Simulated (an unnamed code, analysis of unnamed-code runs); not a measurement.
# V_F (F centre) (+1) in a 64-atom cell of LiF (Fm-3m), part 2 of 2

One charge state (+1) of a vacancy in LiF (Fm-3m), run in a cell of 64 host atoms with 1 F taken out.

unnamed code; plane-wave PAW DFT, r2SCAN; relaxation and single points of a defect supercell at fixed charge in a uniform background.

So far: The structure; Relaxation, r2SCAN.

**3. Levels and charges at this geometry**

Level of this step: plane-wave PAW DFT, r2SCAN; single point of a charged defect supercell on the structure relaxed with r2SCAN (unnamed code).

This run also reports how far each state near the gap is spread.

The input, qp1.point/input.yaml:

```yaml
crystal:
  checkpoint: "../qp1.relax_smeared.run"
  host: checkpoint
total_charge: 1
basis:
  ecutwfc: 500
  xc_grid: 2
hamiltonian:
  xc: r2scan
kpoints:
  mp_grid: { grid: [1, 1, 1] }
scf:
  occupations: { method: fermi_dirac, width: 0.01 }
  max_iter: 60
output:
  forces: true
  eigenvalues: true
  charged_corrections:
    epsilon: 2.09
    static_epsilon: 9.0
    defect_position: [0.25, 0.5, 0.5]
  eigenstates: { localisation: true }
  populations: true
  band_densities: [{ bands: [v1, v1] }, { bands: [c1, c1] }]
  write_density: true
  write_potential: true
  volumetric_format: npy
checkpoint:
  read: "../qp1.relax_smeared.run"
  write: "../qp1.point.run"
  compress: false
  write_wavefunctions: false
  write_every: 100000
```

On the command line:

```bash
$ dft run input.yaml --threads 4 --pin off --max-ram 14131MiB --backend cpu --events-out ev --progress --plain --runs-dir out
```

Numbers of over 12 decimals in the logs are rounded to 6 here.

Log:

```text
[...]
crystal.checkpoint: the structure is that of <dir>, a `relax` run, at its step 7: its result, under r2scan at a charge of 1 e; 63 atoms read, 0 with a starting moment; crystal.structure_sha256 for this input is
[...]
Crystal: 63 atoms, lattice volume = 508.030 Å³
Basis set: ecut = 500 eV, 12965 PW (Γ), exchange–correlation on 120×120×120 points (8 copies of the dense FFT grid, shifted against one another)
Bands: 219, of which v1, the nominal top of the filled ones, is band 156 counted from 1 (155 counted from 0)
Symmetry: 1 space group operations
[...]
k-points: 1
[...]
SCF iter   1: F=—  HF=-31779.360020 eV  |F-HF|=—  |Δ(HF+E_count)|=         —  Δρ=1.06e-6  dr2=2.98e-9  dr2_τ=4.51e-10  ethr=3.03e-12  ⟨swp⟩=4.0  Hψ=522  notcnv=0
[...]
SCF iter   2: F=-31779.360020 eV  HF=-31779.360020 eV  |F-HF|=9.39e-10  |Δ(HF+E_count)|=   1.68e-9  Δρ=6.12e-7  dr2=1.12e-9  dr2_τ=1.57e-10  ethr=1.00e-12  ⟨swp⟩=5.0  Hψ=712  notcnv=0
SCF 1 converged in 2 iterations: F = -31779.360020 eV  dr2 = 1.12e-9
[...]
SCF converged after 2 iterations
Free energy (F): -31779.360020 eV
[...]
Internal energy: -31779.360020 eV  (E = F + TS)
E sigma→0 (E₀):  -31779.360020 eV
Fermi energy:    4.426282 eV
[...]
--- Forces (eV/Å), atoms counted from 1 ---
  atom   1  Li     0.00054900    -0.00047559     0.00027875
  atom   2  Li     0.00047967     0.00028428    -0.00060761
  [... 9 atoms left out ...]
  atom  12  Li    -0.00069966     0.00142468    -0.00034713
  [... 3 atoms left out ...]
  atom  16  F      0.00093550     0.00149702    -0.00159248
  [... 2 atoms left out ...]
  atom  19  Li    -0.00064738     0.00057786     0.00013345
  [... 5 atoms left out ...]
  atom  25  Li     0.00088029    -0.00002044     0.00028535
  [... 1 atom left out ...]
  atom  27  Li    -0.00015504     0.00118246    -0.00141635
  atom  28  Li    -0.00030061    -0.00051046     0.00048994
  atom  29  F      0.00177041    -0.00024135    -0.00059944
  atom  30  F      0.00165853    -0.00229836     0.00052753
  atom  31  F      0.00062774    -0.00132588    -0.00109520
  [... 24 atoms left out ...]
  atom  56  Li    -0.00096075     0.00146422    -0.00134073
  [... 7 atoms left out ...]
  max |Σ_I F_I| component: 6.20e-3 eV/Å
--- Charged-cell corrections in eV (Makov–Payne, q = +1.000 e, ε = 2.090 of the electrons, 9.000 with the ions) ---
[...]
E_corr1          = +1.224947  (monopole, q²α_M/2εL)
  F Makov-Payne    = n/a  (the rows are of the electrons' constant alone; dft place-levels tells what screens the charge)
[...]
--- Band table (eV) ---
[...]
--- Löwdin populations: 63 sites ---
  site symbol       q [e]
     0     Li      2.2033
     1     Li      2.2044
  [... 9 atoms left out ...]
    11     Li      2.1942
  [... 3 atoms left out ...]
    15      F      7.7369
  [... 2 atoms left out ...]
    18     Li      2.1942
  [... 5 atoms left out ...]
    24     Li      2.1942
  [... 1 atom left out ...]
    26     Li      2.1942
    27     Li      2.1942
    28      F      7.7369
    29      F      7.7369
    30      F      7.7369
  [... 24 atoms left out ...]
    55     Li      2.1942
  [... 7 atoms left out ...]
  spilling = 0.005288 (of n_electrons = 312.000000)
--- Band densities, each state counted as filled ---
  window                                       electrons  max residual (eV)  cut levels
  bands: [v1, v1]                               2.000000             3.4e-9           1
  bands: [c1, c1]                               2.000000             4.6e-5           0
```

Elapsed: 3.7 s, on 4 threads of Arm Neoverse V2, shared host; peak memory 0.79 GiB; 13 s of CPU time.

States next to the filling edge at the first k-point, on the run's own zero (eigenstates.tsv). The participation number counts the atoms that a state is spread over, of 63; bands count from 0.

```csv
spin,band,energy (eV),occupation,participation,largest share on,share
both,150,0.301,2.00,15.9,F6,0.08
both,151,0.306,2.00,17.6,F44,0.07
both,152,0.306,2.00,17.5,F6,0.08
both,153,0.471,2.00,31.9,F38,0.04
both,154,0.471,2.00,32.0,F38,0.04
both,155,0.471,2.00,31.5,F38,0.04
both,156,8.371,0.00,11.7,Li12,0.12
both,157,11.192,0.00,60.9,F38,0.02
both,158,12.531,0.00,50.7,F13,0.03
both,159,12.531,0.00,51.4,Li43,0.03
both,160,12.531,0.00,56.0,Li49,0.02
```

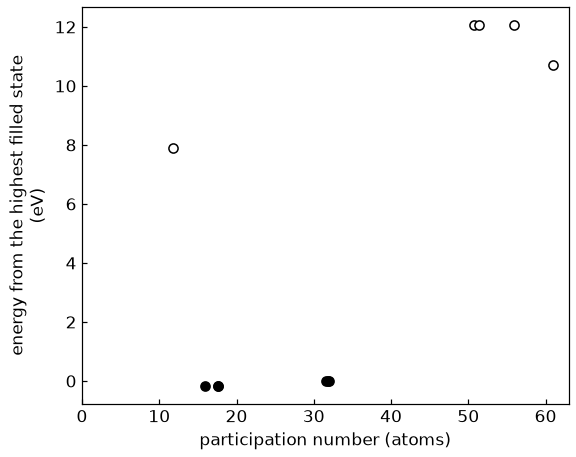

States next to the filling edge at the first k-point: energy against spread. Filled marks are occupied, open marks empty.

Under r2SCAN at the zone centre alone, the highest filled state is spread over 32 of 63 atoms, and the lowest empty one, 7.90 eV above it, is spread over 12 of 63 atoms.

Valence electrons by atom (Löwdin), nearest atoms first, with the excess over far atoms of the same element, which can also hold differences between inequivalent host sites (the log counts sites from 0):

```csv
atom,distance from the centre (Å),electrons,excess
Li27,2.17,2.194,-0.009
Li25,2.18,2.194,-0.009
Li28,2.18,2.194,-0.009
Li12,2.18,2.194,-0.009
Li56,2.18,2.194,-0.009
Li19,2.18,2.194,-0.009
F29,2.75,7.737,-0.001
F31,2.75,7.737,-0.001
```

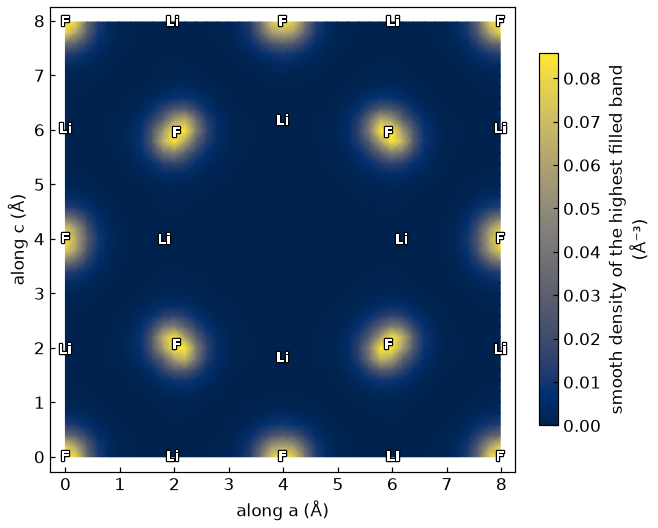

Smooth density of the highest filled band in the ac plane at fractional y = 0.500, through the centre, with atoms of Li and F within 0.45 Å of it.

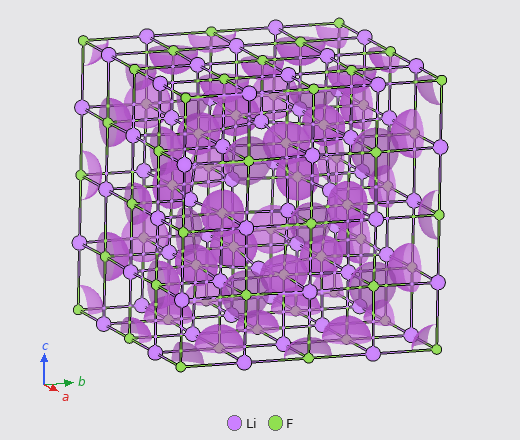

Surface of smooth density of the highest filled band = 0.012 Å⁻³, which holds about 70 % of the integral of its size.

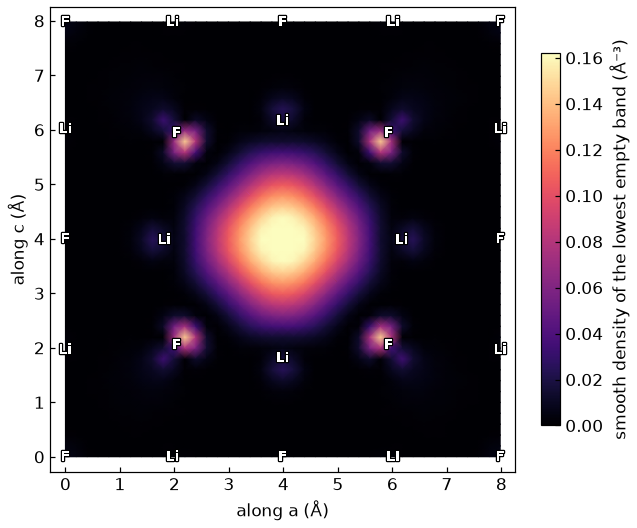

Smooth density of the lowest empty band in the ac plane at fractional y = 0.500, through the centre, with atoms of Li and F within 0.45 Å of it.

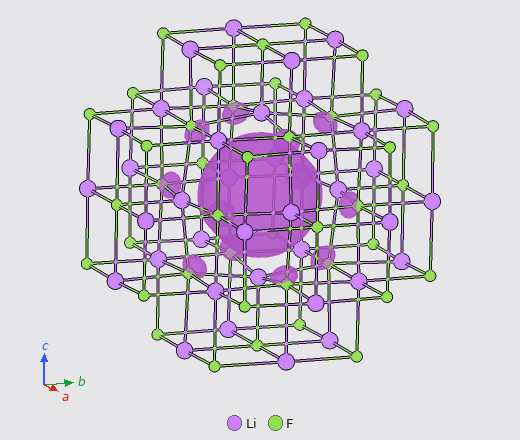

Surface of smooth density of the lowest empty band = 0.033 Å⁻³, which holds about 70 % of the integral of its size. Atoms within 5.5 Å of the centre are drawn.

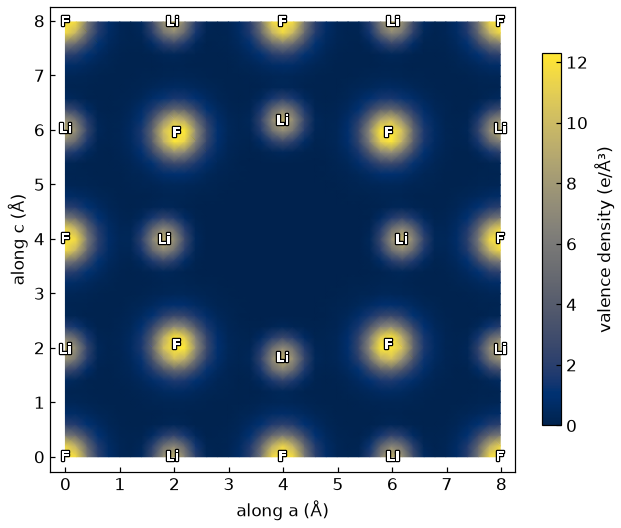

Valence density in the ac plane at fractional y = 0.500, through the centre, with atoms of Li and F within 0.45 Å of it. It is the smooth field of the valence electrons, not physical close to the nuclei.

From the caveats of place-levels on the r2SCAN run of this state at the zone centre alone, each cut to its opening words:

- charge +1: its only k-point is the zone centre, where a defect's energies can be off by tenths of an eV or more

**4. What came out**

| Quantity | Value |
| --- | --- |
| charge | +1 |
| total moment | none, the run has no spin polarisation |
| energy gained in the first finished relaxation of this state as set up | 1.82 eV, from the randomly displaced start |
| largest displacement from the ideal sites | 0.18 Å |
| atoms nearest to the centre | Li 2.17, Li 2.18, Li 2.18, Li 2.18, Li 2.18, Li 2.18 Å |
| correction by place-levels, image charge and alignment (r2SCAN) | 0.10 eV |
| highest filled state at the first k-point | spread over 32 of 63 atoms |
| lowest empty state at the first k-point | 7.90 eV above it, spread over 12 of 63 atoms |

In words: At charge +1 the cell relaxes by 1.82 eV from its start (a figure that depends in part on that start) in its first finished relaxation; after the last one (r2SCAN) atoms stand up to 0.18 Å from the ideal sites; at the first k-point the highest filled state is spread over 32 of 63 atoms and the lowest empty one lies 7.90 eV above it. place-levels (r2SCAN) holds charge +1 at 0 μB, and puts (+1/0) at 6.55 eV above the valence top, with a gap of 10.33 eV. The energy fell by 1.817 eV from the randomly displaced start; against the sites as typed, Li27 ends farthest off, by 0.18 Å, once the mean shift is taken out. Against a neutral run at the same places, place-levels reads the difference in charge as narrow (0.74 Å where it is widest against the cell, wide from 1.38 Å); the carrier so read can be that of either run. Keep in mind: sampling at the zone centre alone can move energies of charged and open-shell states by tenths of an eV or more in cells of this size; the images are only 8.0 Å apart; r2SCAN makes the gap too small and tends to spread out bound carriers.

[Logs are printed without paths, hosts, clocks, repeated set-up lines and the standing remarks that a program may print on its own settings, such as how far it seeks lower states.]

[Hosts, paths, dates, database ids (printed as entryN), source tags and the programs' standing remarks are cut or masked in the printed files.]

[A defect's name tells the site on which it was built; relaxed atoms can leave that site.]

[For some hosts the program warned that the k-mesh of the response run may be too coarse for force constants and the static dielectric constant; such warnings are not shown here.]
